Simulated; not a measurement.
## Single-point calculation of Sn$_{4}$SO$_{6}$

- system: Sn$_{4}$SO$_{6}$ (defect cell, 11 atoms in the cell)
- method: DFT, PBE, plane waves, PAW, no spin polarisation

The structure derives from a Materials Project entry.

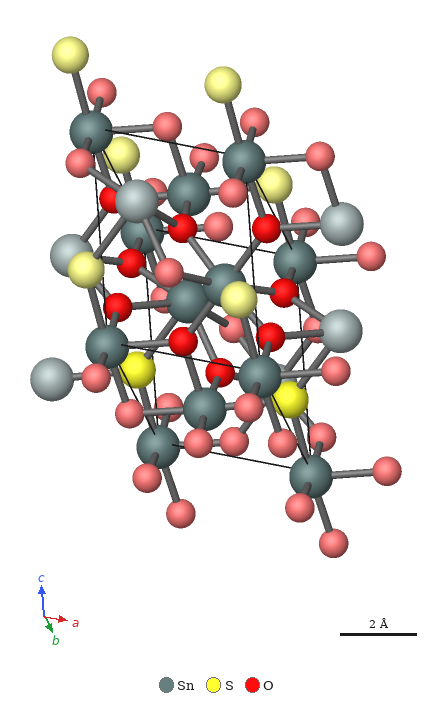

Figure 1. The structure as given in the input (ball-and-stick view of the cell of the calculation, seen at an oblique angle; neighbours outside the cell are drawn fainter). An atom can appear more than once, as a periodic image. Near neighbours in the periodic cell (some may lie outside the picture): Sn has 4 O at 2.03 to 2.18 Å and 1 S at 2.32 to 2.53 Å; Sn has 6 O at 2.07 to 2.10 Å; S has 3 Sn at 2.32 to 2.53 Å; O has 3 Sn at 2.03 to 2.18 Å.

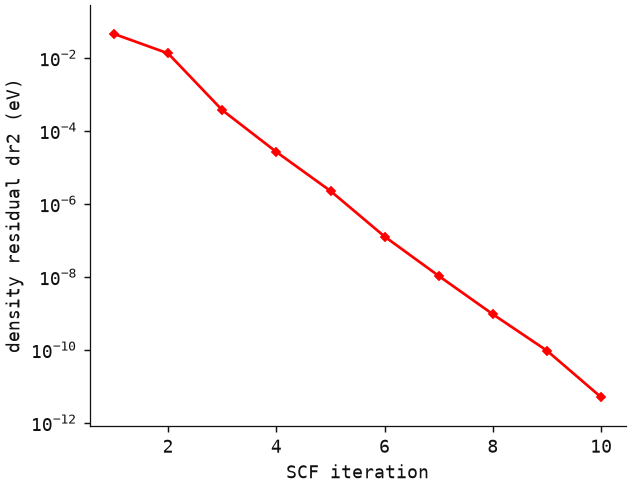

Figure 2. Convergence of the self-consistent field: density residual dr2 against the SCF iteration. The residual falls at every step.

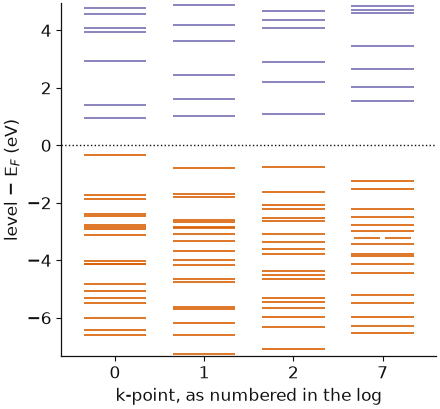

Figure 3. Kohn–Sham levels near the Fermi level (dotted) at the few k-points that the log prints; levels within 0.02 eV of each other stand side by side. Among these points the highest filled and lowest empty levels are 1.27 eV apart; the gap on the full mesh, 0.65 eV, has an edge at a point that isn't printed.

The input and output of the run follow.

Input:
```yaml
crystal:
  lattice:
    - [0.0, 4.8271903445, -3.2381522549]
    - [0.0, -4.8271903445, -3.2381522549]
    - [-4.8271903445, 0.0, 3.2381522549]
  atoms:
    - { symbol: Sn, position: [0.3348763584, 0.75, 0.5848763584] }
    - { symbol: Sn, position: [0.7318537448, 0.25, 0.4818537448] }
    - { symbol: Sn, position: [0.4705325781, 0.4894233499, 0.9811092282] }
    - { symbol: Sn, position: [0.9916858784, 1.0105766501, 0.9811092282] }
    - { symbol: S, position: [0.9646468809, 0.75, 1.2146468809] }
    - { symbol: O, position: [0.0390544501, 0.25, 0.7890544501] }
    - { symbol: O, position: [0.4285873407, 0.25, 0.1785873407] }
    - { symbol: O, position: [0.4967505564, 0.1937856789, 0.6881282453] }
    - { symbol: O, position: [-0.0056574336, 0.6913776889, 0.6881282453] }
    - { symbol: O, position: [0.4967505564, 0.8086223111, 0.3029648775] }
    - { symbol: O, position: [-0.0056574336, 0.3062143211, 0.3029648775] }
basis:
  ecutwfc: 420
  xc_grid: 2
kpoints:
  mp_grid: { grid: [3, 3, 3], shift: [0.0, 0.0, 0.0] }
hamiltonian:
  xc: pbe
scf:
  occupations: { method: gaussian, width: 0.02 }
  convergence: { dr2_threshold: 1.0e-11 }
output:
  forces: true
  eigenvalues: true
```

Command:
```bash
dft run input.yaml --threads 4 --pin off --max-ram 10240MiB --backend cpu --events-out ev --progress --plain --runs-dir out
```

Log:
```
Engine: dft, aarch64-unknown-linux-gnu
Pseudopotentials: kind: paw
Pseudopotential: Sn, paw, valence charge 14, recommended cutoff 420 eV (normal), Sn.paw
Pseudopotential: S, paw, valence charge 6, recommended cutoff 420 eV (normal), S.paw
Pseudopotential: O, paw, valence charge 6, recommended cutoff 420 eV (normal), O.paw
Functional definition: PBE
  parameter kappa = 0.804
  parameter beta = 0.06672455060314922
  exchange = pbe_x(kappa = kappa, mu = beta*pi^2/3)
  correlation = pbe_c(beta = beta)
Crystal: 11 atoms, lattice volume = 150.909 Å³
Basis set: ecut = 420 eV, 2975 PW (Γ), exchange–correlation on 80×80×80 points (8 copies of the dense FFT grid, shifted against one another)
Bands: 60, of which v1, the nominal top of the filled ones, is band 49 counted from 1 (48 counted from 0)
Symmetry: 4 space group operations
Space group: Imm2 (ITA 44), of the structure as read, at distance tolerance 5.3e-5 Å
k-points: 8 of 27 (time reversal used)
Non-local potential: Sn, projectors of the file, l = 0: 2, l = 1: 2, l = 2: 2, l = 3: 2
Non-local potential: S, projectors of the file, l = 0: 2, l = 1: 2, l = 2: 2
Non-local potential: O, projectors of the file, l = 0: 2, l = 1: 2, l = 2: 1
PAW form: soft (Blöchl's): semilocal exchange-correlation on the pseudo side does not see the compensation charge
PAW one-centre angular grid: Sn, 590 points (default); XC on 64 Gauss nodes
PAW one-centre angular grid: S, 110 points (default); XC on 64 Gauss nodes
PAW one-centre angular grid: O, 110 points (default); XC on 64 Gauss nodes
Initial density: superposition of atomic densities (neutral atoms: chi_scale 0, normalization atom), corrected by the library's trained network
Initial wavefunctions: pseudopotential atomic-orbital guess
Functional: x = pbe(κ = 0.804, μ = 0.2195149727645171), c = pbe(β = 0.06672455060314922)
SCF iter   1: F=—  HF=-28400.781595 eV  |F-HF|=—  |Δ(HF+E_count)|=         —  Δρ=5.05e-3  dr2=4.52e-2  ethr=1.77e-3  ⟨swp⟩=6.9  Hψ=1993  notcnv=0  defer=3
preconditioner: auto → Resta (q_TF=auto, 2.539 Å⁻¹)  ε∞=3.6  [insulator: Δε(μ)=0.791 eV  Ē_g=18.399 eV  σ=0.020 eV  W_gap=1.00  n_scr=42 (ndim 8)  ℏωp=29.9 eV  f_vac=0.007  D(μ)=0.00/eV (n_scr^D=0)  ε∞_Penn≈3.6]
SCF iter   2: F=—  HF=-28400.774636 eV  |F-HF|=—  |Δ(HF+E_count)|=   6.96e-3  Δρ=2.56e-3  dr2=1.32e-2  ethr=4.61e-5  ⟨swp⟩=3.1  Hψ=799  notcnv=0  defer=32
SCF iter   3: F=—  HF=-28400.771342 eV  |F-HF|=—  |Δ(HF+E_count)|=   3.29e-3  Δρ=4.19e-4  dr2=3.68e-4  ethr=1.35e-5  ⟨swp⟩=2.6  Hψ=695  notcnv=0  defer=16
automatic band count: iteration 3 solves 58 bands in place of 60: the levels show a gap, and the empty bands left out lie too high to hold charge; the band table lists the bands solved (type scf.n_extra_bands for more)
SCF iter   4: F=—  HF=-28400.771304 eV  |F-HF|=—  |Δ(HF+E_count)|=   3.82e-5  Δρ=1.34e-4  dr2=2.63e-5  ethr=3.76e-7  ⟨swp⟩=2.0  Hψ=838  notcnv=0  defer=16
SCF iter   5: F=—  HF=-28400.771333 eV  |F-HF|=—  |Δ(HF+E_count)|=   2.92e-5  Δρ=3.67e-5  dr2=2.24e-6  ethr=2.69e-8  ⟨swp⟩=2.0  Hψ=812  notcnv=0  defer=16
SCF iter   6: F=—  HF=-28400.771331 eV  |F-HF|=—  |Δ(HF+E_count)|=   2.73e-6  Δρ=1.01e-5  dr2=1.26e-7  ethr=2.28e-9  ⟨swp⟩=2.0  Hψ=632  notcnv=0  defer=16
SCF iter   7: F=—  HF=-28400.771331 eV  |F-HF|=—  |Δ(HF+E_count)|=   8.06e-8  Δρ=2.82e-6  dr2=1.05e-8  ethr=1.28e-10  ⟨swp⟩=2.0  Hψ=840  notcnv=0  defer=16
SCF iter   8: F=—  HF=-28400.771331 eV  |F-HF|=—  |Δ(HF+E_count)|=   2.04e-9  Δρ=6.88e-7  dr2=9.34e-10  ethr=1.08e-11  ⟨swp⟩=2.0  Hψ=840  notcnv=0  defer=16
SCF iter   9: F=—  HF=-28400.771331 eV  |F-HF|=—  |Δ(HF+E_count)|=  3.46e-10  Δρ=2.12e-7  dr2=9.36e-11  ethr=1.00e-12  ⟨swp⟩=2.0  Hψ=840  notcnv=0  defer=16
SCF iter  10: F=-28400.771331 eV  HF=-28400.771331 eV  |F-HF|=3.64e-12  |Δ(HF+E_count)|=  3.64e-12  Δρ=5.32e-8  dr2=4.97e-12  ethr=1.00e-12  ⟨swp⟩=13.0  Hψ=2555  notcnv=0
SCF 1 converged in 10 iterations: F = -28400.771331 eV  dr2 = 4.97e-12
  greatest PAW one-centre occupation: 0.996 electrons in one spin orbital (limit 2), on the Sn atom at site 1 (counted from 0), in its partial waves of l = 2
SCF converged after 10 iterations
Free energy (F): -28400.771331 eV
Harris-Foulkes:  -28400.771331 eV  (|F-HF|=3.64e-12)
Internal energy: -28400.771331 eV  (E = F + TS)
E sigma→0 (E₀):  -28400.771331 eV
Fermi energy:    10.940505 eV
--- Per-component energies (eV) ---
  E_band       = -260.110716
  E_kinetic    = 1920.643012
  E_local      = -5479.592668  (includes V_loc(G=0)·N_el)
  E_nonlocal   = 198.555181
  E_hartree    = 2912.621996
  E_xc         = -2063.433296
  E_vxc        = -1031.152891  (∫ρ·V_xc dr)
  E_paw        = -18129.165515  (= ΣΔE_a)
  E_vpaw       = -1693.822037  (= ΣTr[D̂ρ^β])
  E_aug_tail   = 0.014692  (compensation charges beyond the density's cutoff)
  E_ewald      = -7760.414731
  E_smearing   = -0.000000  (= −TS)
  E_closure    = 0.000000  (closes the sum)
  Σ components = -28400.771331   (vs F -28400.771331, Δ=0.00e0)
--- Forces (eV/Å), atoms counted from 1 ---
  atom   1  Sn    -0.00101719     0.00101719     0.00000000
  atom   2  Sn    -0.00003114     0.00003114     0.00000000
  atom   3  Sn     0.00241704    -0.00241704     0.00047758
  atom   4  Sn     0.00241704    -0.00241704    -0.00047758
  atom   5  S     -0.00118677     0.00118677     0.00000000
  atom   6  O     -0.00268377     0.00268377     0.00000000
  atom   7  O     -0.00122437     0.00122437     0.00000000
  atom   8  O     -0.00059196    -0.00124566     0.00162642
  atom   9  O     -0.00059196    -0.00124566    -0.00162642
  atom  10  O      0.00124566     0.00059196     0.00162642
  atom  11  O      0.00124566     0.00059196    -0.00162642
  max |Σ_I F_I| component: 1.77e-6 eV/Å
--- Band table (eV; the first three rows and the last of 8) ---
  k-point 0: bands = ["-11.8553", "-11.7629", "-11.4606", "-11.3230", "-11.2429", "-11.1897", "-11.0931", "-11.0583", "-10.9964", "-10.9939", "-10.9938", "-10.9788", "-10.9207", "-10.8538", "-10.8536", "-10.8491", "-10.8204", "-10.8192", "-10.8120", "-10.7412", "-9.3387", "-7.4963", "-7.4840", "-7.4815", "-6.8664", "-6.5444", "-2.0784", "1.0921", "1.5348", "2.1891", "4.3381", "4.5046", "4.9279", "5.4432", "5.6348", "5.8641", "6.1081", "6.8060", "6.8288", "6.9011", "7.8353", "8.0129", "8.0901", "8.1784", "8.4762", "8.5595", "9.0582", "9.2207", "10.6157", "11.8816", "12.3570", "13.8777", "14.8937", "15.0092", "15.5108", "15.7033", "16.3187", "16.9049"]
  k-point 1: bands = ["-11.9145", "-11.6595", "-11.6151", "-11.2671", "-11.1882", "-11.1580", "-11.1190", "-11.0609", "-10.9973", "-10.9883", "-10.9713", "-10.9546", "-10.9207", "-10.8571", "-10.8555", "-10.8444", "-10.8311", "-10.8199", "-10.8093", "-10.7392", "-9.0887", "-8.1593", "-7.7418", "-7.2005", "-6.7544", "-6.3690", "-2.2391", "1.6392", "2.1291", "2.2752", "3.6826", "4.3336", "4.7696", "5.2422", "5.3091", "6.1822", "6.2761", "6.7682", "6.9595", "7.2565", "7.6035", "7.8469", "8.0633", "8.0950", "8.2780", "8.3591", "9.1382", "9.2347", "10.1625", "11.9607", "12.5634", "13.3953", "14.5673", "15.1282", "15.8205", "16.5620", "17.1565", "17.4559"]
  k-point 2: bands = ["-11.7915", "-11.7250", "-11.5301", "-11.2735", "-11.2363", "-11.2164", "-11.1049", "-11.0467", "-11.0403", "-11.0065", "-10.9744", "-10.9537", "-10.9295", "-10.9215", "-10.8843", "-10.8523", "-10.8295", "-10.8016", "-10.7939", "-10.7520", "-9.0428", "-7.8681", "-7.5069", "-7.4707", "-6.9842", "-6.4128", "-2.2787", "1.5151", "2.2602", "2.6223", "3.8406", "4.6175", "4.9535", "5.2834", "5.4831", "5.6191", "6.2817", "6.4295", "6.5828", "7.1636", "7.3169", "7.5674", "7.8675", "8.2981", "8.4032", "8.7261", "8.8596", "9.3163", "10.1823", "12.0378", "13.1272", "13.8256", "15.0268", "15.2995", "15.6289", "16.3343", "16.6370", "17.4687"]
  k-point 7: bands = ["-11.8099", "-11.6895", "-11.6125", "-11.4114", "-11.1925", "-11.1832", "-11.1175", "-11.0607", "-11.0027", "-10.9835", "-10.9698", "-10.9563", "-10.9206", "-10.8587", "-10.8517", "-10.8469", "-10.8373", "-10.8112", "-10.8070", "-10.7417", "-8.7251", "-7.8390", "-7.8019", "-7.5318", "-7.1112", "-6.3510", "-2.4266", "1.9177", "2.5632", "2.9515", "3.4721", "4.4082", "4.6506", "4.9632", "5.4710", "5.7412", "6.4929", "6.7988", "7.0824", "7.1454", "7.5233", "7.7117", "7.7229", "7.9474", "8.1628", "8.4640", "8.7393", "9.4066", "9.6963", "12.4697", "12.9558", "13.6089", "14.4062", "15.5273", "15.6508", "15.7775", "17.6391", "17.7268"]
```

Summary:

```csv
quantity,value
outcome,converged
electrons treated,98
free energy,−28400.7713 eV
Fermi energy,10.941 eV
gap on the k-point mesh,0.65 eV
largest force (length of the vector),0.004 eV/Å
hardware,"4 threads of Arm Neoverse V2, 24 GiB of memory available, shared host"
wall time,2.9 s (CPU time 11 s)
peak memory,0.48 GiB
```

Remarks:

Settings chosen away from the usual ones: scf.convergence.dr2_threshold set to 1e-11.
